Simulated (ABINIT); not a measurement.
# CsNbN2 (Fd-3m): G0W0 with ABINIT, start to end

Aim: the G0W0 gap of CsNbN2 (Fd-3m) on PBEsol, step by step.

Program: ABINIT 10.8.3. Level of theory: PBEsol and many-body steps on it, plane waves. Results are calculated unless marked as measured.

## 1. The structure

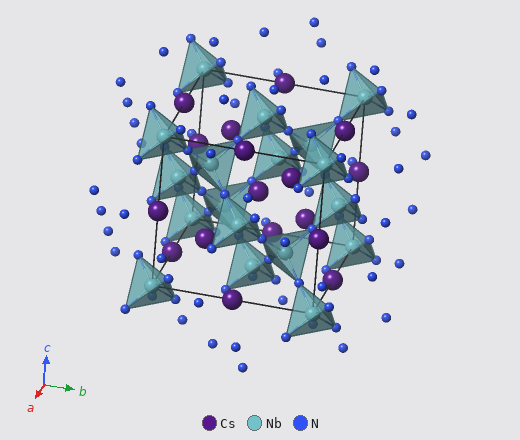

The cell as given, from a free direction (caesium purple, niobium teal, nitrogen blue). This picture shows the conventional cell, with its axes. Some periodic images of atoms are drawn too.

The cell and positions are those that the Materials Project relaxed with its own functionals (PBE, PBE+U or r2SCAN), kept fixed. Spin-orbit coupling is left out unless a step names it.

## 2. Ground state

This step: ABINIT 10.8.3; DFT, PBEsol, plane waves, norm-conserving pseudopotentials.

The ground-state density comes first.

run.abi

```
acell 3*1.0 Angstrom
rprim 
  -0.000000000000 4.481159291200 4.481159291200
  4.481159291200 -0.000000000000 4.481159291200
  4.481159291200 4.481159291200 -0.000000000000
ntypat 3
znucl 55 41 7
natom 8
typat 1 1 2 2 3 3 3 3
xred 
  0.250000000000 0.250000000000 0.250000000000
  0.000000000000 -0.000000000000 0.000000000000
  0.750000000000 0.750000000000 0.750000000000
  0.500000000000 0.500000000000 0.500000000000
  0.625000000000 0.625000000000 0.625000000000
  0.125000000000 0.625000000000 0.625000000000
  0.625000000000 0.125000000000 0.625000000000
  0.625000000000 0.625000000000 0.125000000000
pp_dirpath "pseudos"
pseudos "Cs.upf, Nb.upf, N.upf"
ecut 37
ngkpt 4 4 4
nshiftk 1
shiftk 0 0 0
kptopt 1
chksymbreak 0
nband 40
occopt 1
tolvrs 1e-10
nstep 60
prtwf 0
optforces 0
optstress 0
indata_prefix "in"
outdata_prefix "out"
tmpdata_prefix "tmp"
```

Launch:

```sh
$ OMP_NUM_THREADS=1 mpirun -n 4 abinit run.abi > log
```

Numbers of over 12 decimals in the logs are rounded to 6 here.

What it wrote:

```text
.Version 10.8.3 of ABINIT. v10.8.2 released Aug 2026.

 Symmetries : space group Fd -3 m (#227); Bravais cF (face-center cubic)
================================================================================
 Values of the parameters that define the memory need of the present run
     intxc =       0    ionmov =       0      iscf =       7    lmnmax =       8
     lnmax =       8     mgfft =      72  mpssoang =       4    mqgrid =    3001
     natom =       8  nloc_mem =       1    nspden =       1   nspinor =       1
    nsppol =       1      nsym =      48    n1xccc =    2501    ntypat =       3
    occopt =       1   xclevel =       2
-    mband =          40        mffmem =           1         mkmem =           2
       mpw =       13116          nfft =      373248          nkpt =           8
================================================================================
  Rough estimation (10% accuracy) of disk space for files :
================================================================================

--------------------------------------------------------------------------------
------------- Echo of variables that govern the present computation ------------
--------------------------------------------------------------------------------
 -outvars: echo values of preprocessed input variables --------
            acell      1.8897261259E+00  1.8897261259E+00  1.8897261259E+00 Bohr

      chksymbreak           0
             ecut      3.70000000E+01 Hartree
-          fftalg         312

              ixc     -116133
              kpt      0.00000000E+00  0.00000000E+00  0.00000000E+00
                       2.50000000E-01  0.00000000E+00  0.00000000E+00
                       5.00000000E-01  0.00000000E+00  0.00000000E+00
                       2.50000000E-01  2.50000000E-01  0.00000000E+00
                       5.00000000E-01  2.50000000E-01  0.00000000E+00
                      -2.50000000E-01  2.50000000E-01  0.00000000E+00
                       5.00000000E-01  5.00000000E-01  0.00000000E+00
                      -2.50000000E-01  5.00000000E-01  2.50000000E-01
         kptrlatt        4    0    0      0    4    0      0    0    4
          kptrlen      4.79031683E+01
P           mkmem           2
            natom           8
            nband          40
            ngfft          72      72      72
             nkpt           8
            nstep          60
             nsym          48
           ntypat           3
              occ      2.000000  2.000000  2.000000  2.000000  2.000000  2.000000
                       2.000000  2.000000  2.000000  2.000000  2.000000  2.000000
                       2.000000  2.000000  2.000000  2.000000  2.000000  2.000000
                       2.000000  2.000000  2.000000  2.000000  2.000000  2.000000
                       2.000000  2.000000  2.000000  2.000000  2.000000  2.000000
                       2.000000  2.000000  0.000000  0.000000  0.000000  0.000000
                       0.000000  0.000000  0.000000  0.000000
        optforces           0
        optstress           0
            prtwf           0
            rprim     -0.0000000000E+00  4.4811592912E+00  4.4811592912E+00
                       4.4811592912E+00 -0.0000000000E+00  4.4811592912E+00
                       4.4811592912E+00  4.4811592912E+00 -0.0000000000E+00
          spgroup         227

           tolvrs      1.00000000E-10

             xred      2.5000000000E-01  2.5000000000E-01  2.5000000000E-01
                       0.0000000000E+00  0.0000000000E+00  0.0000000000E+00
[...]
znucl       55.00000   41.00000    7.00000

================================================================================

 chkinp: Checking input parameters for consistency.

================================================================================
== DATASET  1 ==================================================================
-   mpi_nproc: 4, omp_nthreads: 1 (-1 if OMP is not activated)

--- !DatasetInfo
iteration_state: {dtset: 1, }
dimensions: {natom: 8, nkpt: 8, mband: 40, nsppol: 1, nspinor: 1, nspden: 1, mpw: 13116, }
cutoff_energies: {ecut:  37.0, pawecutdg:  -1.0, }
electrons: {nelect:   6.40000000E+01, charge:   0.00000000E+00, occopt:   1.00000000E+00, tsmear:   1.00000000E-02, }

 Real(R)+Recip(G) space primitive vectors, cartesian coordinates (Bohr,Bohr^-1):
 R(1)=  0.0000000  8.4681638  8.4681638  G(1)= -0.0590447  0.0590447  0.0590447
 R(2)=  8.4681638  0.0000000  8.4681638  G(2)=  0.0590447 -0.0590447  0.0590447
 R(3)=  8.4681638  8.4681638  0.0000000  G(3)=  0.0590447  0.0590447 -0.0590447
 Unit cell volume ucvol=  1.2145006E+03 bohr^3
 Angles (23,13,12)=  6.00000000E+01  6.00000000E+01  6.00000000E+01 degrees

 getcut: wavevector=  0.0000  0.0000  0.0000  ngfft=  72  72  72
         ecut(hartree)=     37.000   => boxcut(ratio)=   2.19565

--- Pseudopotential description ------------------------------------------------
- Cs Generated using ONCVPSP code by D. R. Hamann
- 55.00000   9.00000  180301                  znucl, zion, pspdat
12 -116133 3 -1 2384                          pspcod,pspxc,lmax,lloc,mmax
     nproj     2     2     2     2
  pspatm : epsatm=   22.12462466
         --- l  ekb(1:nproj) -->
[...]
pspatm: atomic psp has been read  and splines computed

[...]
- N Generated using ONCVPSP code by D. R. Hamann
-  7.00000   5.00000  180301                  znucl, zion, pspdat
12 -116133 1 -1 1058                          pspcod,pspxc,lmax,lloc,mmax
     nproj     2     2     0     0
  pspatm : epsatm=    5.26508482
         --- l  ekb(1:nproj) -->
[...]
pspatm: atomic psp has been read  and splines computed

   6.18525869E+03                                ecore*ucvol(ha*bohr**3)
--------------------------------------------------------------------------------

_setup2: Arith. and geom. avg. npw (full set) are   13061.328   13061.308

================================================================================

--- !BeginCycle
iteration_state: {dtset: 1, }
solver: {iscf: 7, nstep: 60, nline: 4, wfoptalg: 0, }
tolerances: {tolvrs: 1.00E-10, }

     iter   Etot(hartree)      deltaE(h)  residm     vres2
 ETOT  1  -211.46779185291    -2.115E+02 7.661E-02 8.437E+03
 ETOT  2  -207.14423238963     4.324E+00 4.034E-02 2.998E+04
 ETOT  3  -212.76647214751    -5.622E+00 1.310E-02 5.273E+02
 ETOT  4  -212.81926756451    -5.280E-02 1.564E-02 1.578E+02
 ETOT  5  -212.84165679426    -2.239E-02 1.276E-03 2.187E+00
 ETOT  6  -212.84170145432    -4.466E-05 1.120E-03 6.288E-01
 ETOT  7  -212.84176148901    -6.003E-05 4.483E-04 3.929E-02
 ETOT  8  -212.84176550795    -4.019E-06 4.609E-04 2.763E-03
 ETOT  9  -212.84176582311    -3.152E-07 4.057E-04 7.851E-05
 ETOT 10  -212.84176583552    -1.240E-08 4.550E-04 1.539E-06
 ETOT 11  -212.84176583566    -1.471E-10 3.481E-04 2.665E-07
 ETOT 12  -212.84176583569    -2.646E-11 3.294E-04 1.535E-09
 ETOT 13  -212.84176583572    -3.260E-11 2.328E-04 1.416E-09
 ETOT 14  -212.84176583570     1.867E-11 2.044E-04 4.779E-11

 At SCF step   14       vres2   =  4.78E-11 < tolvrs=  1.00E-10 =>converged.

--- !ResultsGS
iteration_state: {dtset: 1, }
comment   : Summary of ground state results
lattice_vectors:
- [ -0.0000000,   8.4681638,   8.4681638, ]
- [  8.4681638,  -0.0000000,   8.4681638, ]
- [  8.4681638,   8.4681638,  -0.0000000, ]
lattice_lengths: [  11.97579,   11.97579,   11.97579, ]
lattice_angles: [ 60.000,  60.000,  60.000, ] # degrees, (23, 13, 12)
lattice_volume:   1.2145006E+03
convergence: {deltae:  1.867E-11, res2:  4.779E-11, residm:  2.044E-04, diffor:  0.000E+00, }
etotal    :  -2.12841766E+02
entropy   :   0.00000000E+00
fermie    :   1.83061539E-01
cartesian_stress_tensor: null
pressure_GPa: null
xred      :
- [  2.5000E-01,   2.5000E-01,   2.5000E-01, Cs]
- [  0.0000E+00,   0.0000E+00,   0.0000E+00, Cs]
- [  7.5000E-01,   7.5000E-01,   7.5000E-01, Nb]
- [  5.0000E-01,   5.0000E-01,   5.0000E-01, Nb]
- [  6.2500E-01,   6.2500E-01,   6.2500E-01,  N]
- [  1.2500E-01,   6.2500E-01,   6.2500E-01,  N]
- [  6.2500E-01,   1.2500E-01,   6.2500E-01,  N]
- [  6.2500E-01,   6.2500E-01,   1.2500E-01,  N]
cartesian_forces: null
force_length_stats: {min: null, max: null, mean: null, }

 Integrated electronic density in atomic spheres:
 ------------------------------------------------
 Atom  Sphere_radius  Integrated_density
[...]
================================================================================

 ----iterations are completed or convergence reached----

 Mean square residual over all n,k,spin=   14.185E-07; max=  20.441E-05
 reduced coordinates (array xred) for    8 atoms
[...]
0.500000000000      0.500000000000      0.500000000000
       0.625000000000      0.625000000000      0.625000000000
       0.125000000000      0.625000000000      0.625000000000
       0.625000000000      0.125000000000      0.625000000000
       0.625000000000      0.625000000000      0.125000000000
 rms dE/dt=  0.0000E+00; max dE/dt=  0.0000E+00; dE/dt below (all hartree)
    1       0.000000000000      0.000000000000      0.000000000000
    2       0.000000000000      0.000000000000      0.000000000000
    3       0.000000000000      0.000000000000      0.000000000000
    4       0.000000000000      0.000000000000      0.000000000000
    5       0.000000000000      0.000000000000      0.000000000000
    6       0.000000000000      0.000000000000      0.000000000000
    7       0.000000000000      0.000000000000      0.000000000000
    8       0.000000000000      0.000000000000      0.000000000000

 cartesian coordinates (angstrom) at end:
    1      2.240580     2.240580     2.240580
    2      0.000000     0.000000     0.000000
    3      6.721739     6.721739     6.721739
    4      4.481159     4.481159     4.481159
    5      5.601449     5.601449     5.601449
    6      5.601449     3.360869     3.360869
    7      3.360869     5.601449     3.360869
    8      3.360869     3.360869     5.601449
 length scales=  1.889726125908  1.889726125908  1.889726125908 bohr
              =  1.000000000000  1.000000000000  1.000000000000 angstroms
 prteigrs : about to open file out_EIG
 Fermi (or HOMO) energy (hartree) =   0.18306   Average Vxc (hartree)=  -0.34930
 Eigenvalues (hartree) for nkpt=   8  k points:
 kpt#   1, nband= 40, wtk=  0.01563, kpt=  0.0000  0.0000  0.0000 (reduced coord)
  -1.80812   -1.80796   -0.93781   -0.93781   -0.93781   -0.93528   -0.93528   -0.93528
  -0.61977   -0.61032   -0.28203   -0.25294   -0.25294   -0.25294   -0.14169   -0.14169
  -0.14169   -0.12250   -0.12250   -0.12250    0.05097    0.05097    0.05097    0.05369
   0.05369    0.07644    0.13857    0.13857    0.13857    0.18257    0.18257    0.18257
   0.24145    0.24145    0.27330    0.27330    0.27330    0.27588    0.36356    0.36356
 prteigrs : prtvol=0 or 1, do not print more k-points.

--- !EnergyTerms
iteration_state     : {dtset: 1, }
comment             : Components of total free energy in Hartree
kinetic             :  7.38735474953962E+01
hartree             :  5.76704582588547E+01
xc                  : -5.15606317115553E+01
Ewald energy        : -1.28779687581592E+02
psp_core            :  5.09284107833449E+00
local_psp           : -1.87716138953430E+02
non_local_psp       :  1.85778455782884E+01
total_energy        : -2.12841765835704E+02
total_energy_eV     : -5.79171949943198E+03
band_energy         : -2.21946206249456E+01

== END DATASET(S) ==============================================================
================================================================================

 -outvars: echo values of variables after computation  --------
           etotal     -2.1284176584E+02
            nband          40
             nkpt           8
          spgroup         227
 [... the other variables as echoed above ...]

 Calculation completed.
```

Elapsed: 91 s, on 4 MPI ranks of Arm Neoverse V1, shared host; peak memory 0.66 GiB; 6 min of CPU time.

This step gave:

- total energy: -5791.7195 eV
- gap: 1.589 eV
- k of the valence top: 0.5, 0, 0
- k of the conduction bottom: 0, 0, 0
- least direct gap: 1.602 eV

The gap is indirect, with the least direct gap 0.013 eV higher.

[end of part 1 of 3]

[Paths, hosts, dates, memory and timing lines, banners, echoed tables and standing remarks are left out of the program output.]

[Logs are printed without paths, hosts, clocks, repeated set-up lines and the standing remarks that a program may print on its own settings, such as how far it seeks lower states.]

[Runs of the session that timed out or met a known fault of the program may be left out.]

[Hosts, paths, dates, database ids (printed as entryN), source tags and the programs' standing remarks are cut or masked in the printed files.]

[G0W0 gaps are taken among the corrected bands and points alone; a level outside them can change the order at an edge.]

[Where the unnamed code stands beside ABINIT at settings called matched, ABINIT's density can come from a denser mesh and the files from another edition; pairs whose starting gaps differed by over 0.03 eV were left out, so agreement reads better than it is.]
